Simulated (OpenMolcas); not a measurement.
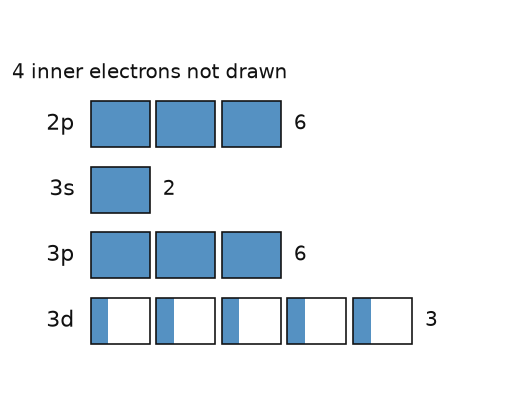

**Figure 1.** The outer shells of the leading configuration of the lowest level: a box for each of the 2l + 1 orbitals, shaded by the share of the shell that is filled, with the electron count at the right.

**Mn⁴⁺: multiconfigurational calculation**

Mn⁴⁺, among 8 point charges of −1.6 e at 2.14 Å, cube (Oh), whose field is part of the energies. Computed at this level: state-averaged CASSCF, active space 3 electrons in the shell 3d, basis ANO-RCC-VDZP, DKH2 scalar Hamiltonian, spin-orbit coupling by RASSI with atomic mean-field integrals (OpenMolcas).

**Input file**
```
&GATEWAY
Coord
1

Mn 0.0 0.0 0.0
Basis=ANO-RCC-VDZP
Group=XYZ
NoMove
AngMom=0.0 0.0 0.0
AMFI
XField
4 Angstrom 0
1.235530 1.235530 1.235530 -1.600000
1.235530 1.235530 -1.235530 -1.600000
1.235530 -1.235530 1.235530 -1.600000
1.235530 -1.235530 -1.235530 -1.600000
&SEWARD
&RASSCF
FileOrb=start.orb
Symmetry=1
Spin=4
nActEl=3 0 0
Inactive=3 6
Ras2=5 0
CIRoot=10 10 1
SDav=10
CIMx=300
Iter=120 100
PrWF=0.3
OrbListing=Nothing
MaxOrb=0
>>> COPY $Project.JobIph JOB001
&RASSCF
FileOrb=start.orb
Symmetry=1
Spin=2
nActEl=3 0 0
Inactive=3 6
Ras2=5 0
CIRoot=40 40 1
SDav=40
CIMx=300
Iter=120 100
PrWF=0.3
OrbListing=Nothing
MaxOrb=0
>>> COPY $Project.JobIph JOB002
&RASSI
NrOfJobIphs=2 10 40
1 2 3 4 5 6 7 8 9 10
1 2 3 4 5 6 7 8 9 10 11 12 13 14 15 16 17 18 19 20 21 22 23 24 25 26 27
28 29 30 31 32 33 34 35 36 37 38 39 40
IphNames
JOB001
JOB002
EJob
SpinOrbit
DIPRint=1.0
SOCoupling=1000.0
Subsets=2
Property=9
'ANGMOM' 1 'ANGMOM' 2 'ANGMOM' 3 'MLTPL  1' 1 'MLTPL  1' 2 'MLTPL  1' 3
'AMFI' 1 'AMFI' 2 'AMFI' 3
SOProperty=3
'ANGMOM' 1 'ANGMOM' 2 'ANGMOM' 3
```

The file start.orb holds starting orbitals from an earlier step. A driver script formed the levels outside the program, from RASSI's spin-orbit matrix and the active-space energies, averaged over the components of each term or state.

Run as:
```bash
OMP_NUM_THREADS=1 MOLCAS_MEM=1689 MOLCAS_PROJECT=a pymolcas a.inp > a.log  # once for each step of the input, in one work folder
```

**The program's output (extracts)**
```
--- SEWARD ---
Basis set label: MN.ANO-RCC...5S4P2D1F.

      Electronic valence basis set:
      ------------------
      Associated Effective Charge  25.000000 au
      Associated Actual Charge     25.000000 au
      Nuclear Model: Point charge

      Shell  nPrim  nBasis  Cartesian Spherical Contaminant
         s      21       5        X
         p      15       4        X
         d      10       2                 X
         f       6       1                 X
                  Relativistic Douglas-Kroll-Hess integrals:
                    - DKH order of Hamiltonian: 2
                    - DKH order of Properties : 0
                  Atomic mean-field integrals
--- RASSCF ---
Wave function specifications:
      -----------------------------

      Number of closed shell electrons          18
      Number of electrons in active shells       3
      Max number of holes in RAS1 space          0
      Max nr of electrons in RAS3 space          0
      Number of inactive orbitals                9
      Number of active orbitals                  5
      Number of secondary orbitals              20
      Spin quantum number                      1.5
      State symmetry                             1
Orbital specifications:
      -----------------------

      Symmetry species                           1   2
                                                ag  au
      Frozen orbitals                            0   0
      Inactive orbitals                          3   6
      Active orbitals                            5   0
      RAS1 orbitals                              0   0
      RAS2 orbitals                              5   0
      RAS3 orbitals                              0   0
      Secondary orbitals                         7  13
      Deleted orbitals                           0   0
      Number of basis functions                 15  19
      Number of CSFs                            10
      Number of root(s) required                10
      Iter CI   SX   CI       RASSCF       Energy    max ROT     max BLB   max BLB  Level Ln srch  Step   QN
          iter iter root      energy       change     param      element    value   shift minimum  type update
 Nr of preliminary CI iterations:   1
      Total energies have been shifted. Add                -1000.00 au
        1   1    5    0  -165.77664374    0.00E+00  -2.34E-01*   5  11 2 -5.90E-01*  0.00   0.00    SX    NO
        2   1    4    0  -166.17159595   -3.95E-01*  3.89E-02    4  10 2  2.08E-01*  0.00   0.00    SX    NO
        3   1    4    0  -166.18466928   -1.31E-02*  2.61E-02    5  11 2 -4.20E-02*  0.00   0.00    SX    NO
        4   1    4    0  -166.18647698   -1.81E-03* -1.10E-02    6  12 2  2.23E-02*  0.00   0.00    SX    NO
        5   1    4    0  -166.18681532   -3.38E-04* -3.45E-03    5  11 2 -9.60E-03*  0.00   0.69    QN   YES
        6   1    3    0  -166.18690355   -8.82E-05* -8.12E-05    4  10 2 -1.28E-04*  0.00   1.02    QN   YES
        7   1    2    0  -166.18690359   -3.55E-08* -5.94E-07    6  12 2  3.69E-06   0.00   1.00    QN   YES
        8   1    2    0  -166.18690359   -6.82E-12  -5.56E-08    6  12 2  2.30E-07   0.00   2.50    QN   YES
      Convergence after  8 iterations
        9   1    2    0  -166.18690359   -9.09E-13  -5.56E-08    3   9 1 -7.09E-09   0.00   2.50    QN   YES
      Natural orbitals and occupation numbers for root  1
      sym 1:   0.079016   0.920984   1.000000   0.079016   0.920984
      Natural orbitals and occupation numbers for root  2
      sym 1:   0.930705   0.069295   1.000000   0.069295   0.930705
      Natural orbitals and occupation numbers for root  3
      sym 1:   0.128525   0.128525   0.871475   0.871475   1.000000
::    RASSCF root number  1 Total energy:  -1166.21791210
::    RASSCF root number  2 Total energy:  -1166.21791210
::    RASSCF root number  3 Total energy:  -1166.21791210
::    RASSCF root number  4 Total energy:  -1166.21310253
::    RASSCF root number  5 Total energy:  -1166.21310253
::    RASSCF root number  6 Total energy:  -1166.21310253
::    RASSCF root number  7 Total energy:  -1166.20714669
::    RASSCF root number  8 Total energy:  -1166.12294843
::    RASSCF root number  9 Total energy:  -1166.12294843
::    RASSCF root number 10 Total energy:  -1166.12294843
--- RASSCF ---
Wave function specifications:
      -----------------------------

      Number of closed shell electrons          18
      Number of electrons in active shells       3
      Max number of holes in RAS1 space          0
      Max nr of electrons in RAS3 space          0
      Number of inactive orbitals                9
      Number of active orbitals                  5
      Number of secondary orbitals              20
      Spin quantum number                      0.5
      State symmetry                             1
Orbital specifications:
      -----------------------

      Symmetry species                           1   2
                                                ag  au
      Frozen orbitals                            0   0
      Inactive orbitals                          3   6
      Active orbitals                            5   0
      RAS1 orbitals                              0   0
      RAS2 orbitals                              5   0
      RAS3 orbitals                              0   0
      Secondary orbitals                         7  13
      Deleted orbitals                           0   0
      Number of basis functions                 15  19
      Number of CSFs                            40
      Number of root(s) required                40
      Iter CI   SX   CI       RASSCF       Energy    max ROT     max BLB   max BLB  Level Ln srch  Step   QN
          iter iter root      energy       change     param      element    value   shift minimum  type update
 Nr of preliminary CI iterations:   1
      Total energies have been shifted. Add                -1000.00 au
        1   1    3    0  -166.05345008    0.00E+00   1.32E-02    7  14 1 -1.16E-02*  0.00   0.00    SX    NO
        2   1    4    0  -166.05409986   -6.50E-04*  3.78E-03    6  10 2 -1.14E-02*  0.00   0.00    SX    NO
        3   1    4    0  -166.05417285   -7.30E-05*  1.78E-03    6  10 2  4.31E-03*  0.00   0.00    SX    NO
        4   1    4    0  -166.05418654   -1.37E-05* -7.75E-04    6  10 2 -1.94E-03*  0.00   0.00    SX    NO
        5   1    3    0  -166.05418919   -2.65E-06*  2.37E-04    6  10 2  8.50E-04*  0.00   0.69    QN   YES
        6   1    2    0  -166.05418982   -6.32E-07*  1.96E-07    6  10 2  9.25E-07   0.00   1.00    QN   YES
        7   1    1    0  -166.05418982   -2.50E-12  -6.84E-11    3   9 1  2.35E-08   0.00   1.00    QN   YES
      Convergence after  7 iterations
        8   1    1    0  -166.05418982    9.09E-13  -6.84E-11    3   9 1  2.35E-08   0.00   1.00    QN   YES
      Natural orbitals and occupation numbers for root  1
      sym 1:   0.365508   0.338479   0.701463   0.442976   1.151573
      Natural orbitals and occupation numbers for root  2
      sym 1:   0.426163   0.321666   1.151573   0.399134   0.701463
      Natural orbitals and occupation numbers for root  3
      sym 1:   0.488188   0.479327   0.775404   0.537401   0.719680
::    RASSCF root number  1 Total energy:  -1166.12313530
::    RASSCF root number  2 Total energy:  -1166.12313530
::    RASSCF root number  3 Total energy:  -1166.12285301
::    RASSCF root number  4 Total energy:  -1166.12285301
::    RASSCF root number  5 Total energy:  -1166.12285301
::    RASSCF root number  6 Total energy:  -1166.12130340
::    RASSCF root number  7 Total energy:  -1166.12130340
::    RASSCF root number  8 Total energy:  -1166.12130340
::    RASSCF root number  9 Total energy:  -1166.11976906
::    RASSCF root number 10 Total energy:  -1166.09382102
::    RASSCF root number 11 Total energy:  -1166.09382102
::    RASSCF root number 12 Total energy:  -1166.09382102
::    RASSCF root number 13 Total energy:  -1166.09212159
::    RASSCF root number 14 Total energy:  -1166.09212159
::    RASSCF root number 15 Total energy:  -1166.09212159
::    RASSCF root number 16 Total energy:  -1166.09120960
::    RASSCF root number 17 Total energy:  -1166.09120960
::    RASSCF root number 18 Total energy:  -1166.09120960
::    RASSCF root number 19 Total energy:  -1166.09119950
::    RASSCF root number 20 Total energy:  -1166.09119950
::    RASSCF root number 21 Total energy:  -1166.08675239
::    RASSCF root number 22 Total energy:  -1166.08675239
::    RASSCF root number 23 Total energy:  -1166.08675239
::    RASSCF root number 24 Total energy:  -1166.07987376
::    RASSCF root number 25 Total energy:  -1166.07987376
::    RASSCF root number 26 Total energy:  -1166.07884211
::    RASSCF root number 27 Total energy:  -1166.07884211
::    RASSCF root number 28 Total energy:  -1166.07884211
::    RASSCF root number 29 Total energy:  -1166.00127823
::    RASSCF root number 30 Total energy:  -1166.00127823
--- RASSI ---
SPIN-FREE ENERGIES:
  (Shifted by EMIN (a.u.) =      -1166.2179121049)

 SF State       Relative EMIN(au)   Rel lowest level(eV)    D:o, cm**(-1)      L_eff

     1             0.0000000000        0.0000000000              0.0000         3.0
     2             0.0000000000        0.0000000000              0.0000         3.0
     3             0.0000000000        0.0000000000              0.0000         3.0
     4             0.0048095722        0.1308751263           1055.5791         3.0
     5             0.0048095722        0.1308751263           1055.5791         3.0
     6             0.0048095722        0.1308751263           1055.5791         3.0
     7             0.0107654145        0.2929418532           2362.7354         3.0
    11             0.0947768062        2.5790082797          20801.1046         4.0
    12             0.0947768062        2.5790082797          20801.1046         4.0
    10             0.0949636761        2.5840932684          20842.1178         1.0
     8             0.0949636761        2.5840932684          20842.1178         1.0
     9             0.0949636761        2.5840932684          20842.1178         1.0
    13             0.0950590959        2.5866897758          20863.0600         4.0
    14             0.0950590959        2.5866897758          20863.0600         4.0
    15             0.0950590959        2.5866897758          20863.0600         4.0
    16             0.0966087026        2.6288567206          21203.1594         4.0
    17             0.0966087026        2.6288567206          21203.1594         4.0
    18             0.0966087026        2.6288567206          21203.1594         4.0
    19             0.0981430400        2.6706081696          21539.9075         4.0
    20             0.1240910806        3.3766903243          27234.8442         3.1
    21             0.1240910806        3.3766903243          27234.8442         3.1
    22             0.1240910806        3.3766903243          27234.8442         3.1
    23             0.1257905114        3.4229341911          27607.8261         5.0
    24             0.1257905114        3.4229341911          27607.8261         5.0
    25             0.1257905114        3.4229341911          27607.8261         5.0
    26             0.1267025020        3.4477507207          27807.9849         4.9
    27             0.1267025020        3.4477507207          27807.9849         4.9
    28             0.1267025020        3.4477507207          27807.9849         4.9
    29             0.1267126073        3.4480257005          27810.2028         4.9
    30             0.1267126073        3.4480257005          27810.2028         4.9
    31             0.1311597139        3.5690376347          28786.2299         4.0
    32             0.1311597139        3.5690376347          28786.2299         4.0
    33             0.1311597139        3.5690376347          28786.2299         4.0
    34             0.1380383468        3.7562147702          30295.9153         2.1
    35             0.1380383468        3.7562147702          30295.9153         2.1
    36             0.1390699983        3.7842874386          30522.3366         2.3
    37             0.1390699983        3.7842874386          30522.3366         2.3
    38             0.1390699983        3.7842874386          30522.3366         2.3
    39             0.2166338774        5.8949081107          47545.6404         3.0
    40             0.2166338774        5.8949081107          47545.6404         3.0
Eigenvalues of complex Hamiltonian:
   -----------------------------------
  (Shifted by EMIN (a.u.) =      -1166.2179121049)

 SO State       Relative EMIN(au)   Rel lowest level(eV)    D:o, cm**(-1)     J-value

     1            -0.0025631834        0.0000000000              0.0000         1.4
     2            -0.0025631834        0.0000000000              0.0000         1.5
     3            -0.0025631834        0.0000000000              0.0000         1.7
     4            -0.0025631834        0.0000000000              0.0000         1.8
     5            -0.0017304153        0.0226607762            182.7715         2.1
     6            -0.0017304153        0.0226607762            182.7715         2.1
     7             0.0001395491        0.0735450984            593.1812         2.6
     8             0.0001395491        0.0735450984            593.1812         2.6
     9             0.0001395491        0.0735450984            593.1812         2.6
    10             0.0001395491        0.0735450984            593.1812         2.6
    11             0.0020095318        0.1244299218           1003.5950         3.2
    12             0.0020095318        0.1244299218           1003.5950         3.2
    13             0.0041623211        0.1830103012           1476.0776         2.6
    14             0.0041623211        0.1830103012           1476.0776         2.6
    15             0.0041797095        0.1834834651           1479.8939         2.6
    16             0.0041797095        0.1834834651           1479.8939         2.5
    17             0.0041797095        0.1834834651           1479.8939         2.6
    18             0.0041797095        0.1834834651           1479.8939         2.6
    19             0.0056076565        0.2223398804           1793.2921         3.2
    20             0.0056076565        0.2223398804           1793.2921         3.2
    21             0.0062781055        0.2405837278           1940.4386         3.0
    22             0.0062781055        0.2405837278           1940.4386         3.8
    23             0.0062781055        0.2405837278           1940.4386         3.8
    24             0.0062781055        0.2405837278           1940.4386         3.0
    25             0.0115990684        0.3853745046           3108.2550         2.9
    26             0.0115990684        0.3853745046           3108.2550         3.6
    27             0.0115990684        0.3853745046           3108.2550         3.6
    28             0.0115990684        0.3853745046           3108.2550         2.9
    29             0.0931473092        2.6044151824          21006.0251         0.4
    30             0.0931473092        2.6044151824          21006.0251         0.4
    31             0.0935908026        2.6164832530          21103.3606         2.8
    32             0.0935908026        2.6164832530          21103.3606         2.8
    33             0.0936317411        2.6175972468          21112.3456         2.9
    34             0.0936317411        2.6175972468          21112.3456         2.9
    35             0.0936317411        2.6175972468          21112.3456         2.5
    36             0.0936317411        2.6175972468          21112.3456         2.5
    37             0.0938646423        2.6239348111          21163.4615         1.5
    38             0.0938646423        2.6239348111          21163.4615         1.5
    39             0.0938646423        2.6239348111          21163.4615         1.6
    40             0.0938646423        2.6239348111          21163.4615         1.4
    41             0.0955059372        2.6685967210          21523.6841         2.9
Weights of the five most important spin-orbit-free states for each spin-orbit state.

 SO State  Total energy (au)           Spin-free states, spin, and weights
 -------------------------------------------------------------------------------------------------------
    1        -0.002563       3 1.5  0.4873    2 1.5  0.2264    1 1.5  0.1589    5 1.5  0.0450    6 1.5  0.0425
    2        -0.002563       2 1.5  0.4317    1 1.5  0.2285    3 1.5  0.2124    6 1.5  0.0550    4 1.5  0.0398
    3        -0.002563       3 1.5  0.3592    1 1.5  0.3238    2 1.5  0.1896    4 1.5  0.0569    5 1.5  0.0464
    4        -0.002563       1 1.5  0.4522    2 1.5  0.3157    3 1.5  0.1047    6 1.5  0.0472    5 1.5  0.0448
    5        -0.001730       1 1.5  0.3210    2 1.5  0.3210    3 1.5  0.3210    5 1.5  0.0122    6 1.5  0.0122
    6        -0.001730       1 1.5  0.3210    3 1.5  0.3210    2 1.5  0.3210    5 1.5  0.0122    6 1.5  0.0122
    7         0.000140       3 1.5  0.5026    1 1.5  0.2297    2 1.5  0.1181    5 1.5  0.0555    6 1.5  0.0468
    8         0.000140       2 1.5  0.4224    1 1.5  0.3470    3 1.5  0.0810    4 1.5  0.0533    6 1.5  0.0514
    9         0.000140       2 1.5  0.4770    1 1.5  0.2822    3 1.5  0.0912    4 1.5  0.0548    6 1.5  0.0521
   10         0.000140       3 1.5  0.4590    1 1.5  0.2750    2 1.5  0.1164    5 1.5  0.0592    6 1.5  0.0435
   11         0.002010       2 1.5  0.3005    1 1.5  0.3005    3 1.5  0.3005    4 1.5  0.0326    6 1.5  0.0326
   12         0.002010       2 1.5  0.3005    1 1.5  0.3005    3 1.5  0.3005    4 1.5  0.0326    5 1.5  0.0326
```

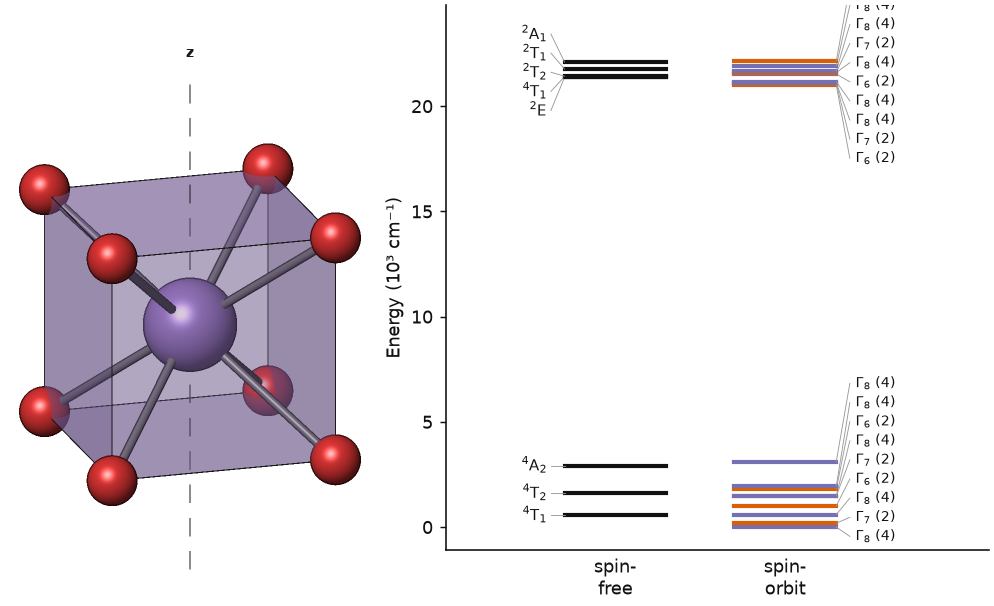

**Figure 2.** Mn⁴⁺ (3d³) among 8 point charges of −1.6 e at 2.14 Å, arranged as: cube (Oh), with its levels. Labels give the representation in O, Td, D4 or D3 as the site allows (double group for half-integer spin) where it could be assigned and, in brackets, the degeneracy; spin-free states, where drawn, share the zero of the spin-orbit levels. The ground level is Γ₈, 4-fold degenerate, 100 % from states of spin multiplicity 4. The next level lies at 183 cm⁻¹ (Γ₇). The lowest spin-free state is ⁴T₁, from the free-ion F term; of the same spin there follow at 1,060 cm⁻¹ (⁴T₂), 2,360 cm⁻¹ (⁴A₂) and 20,800 cm⁻¹ (⁴T₁) above it. A ligand-field fit to the spin-free states gives |10Dq| = 1,330 cm⁻¹, B = 1,330 and C = 5,010 cm⁻¹ (rms misfit 40 cm⁻¹).

**Summary**

```tsv
quantity	value
outcome	converged
energy of the lowest spin-free term	−1166.21791 hartree
energy of the lowest spin-orbit level	−1166.22048 hartree
largest spread among components of a term	0.0 cm⁻¹
hardware	1 thread of Arm Neoverse V1, 24 GiB of memory available, shared host
wall time	10 s
```

**Notes**

Without dynamic correlation the splittings between terms come out too large, often by 20 to 50 %. Caveats: point charges lack covalency, field too small at true ligand charges.
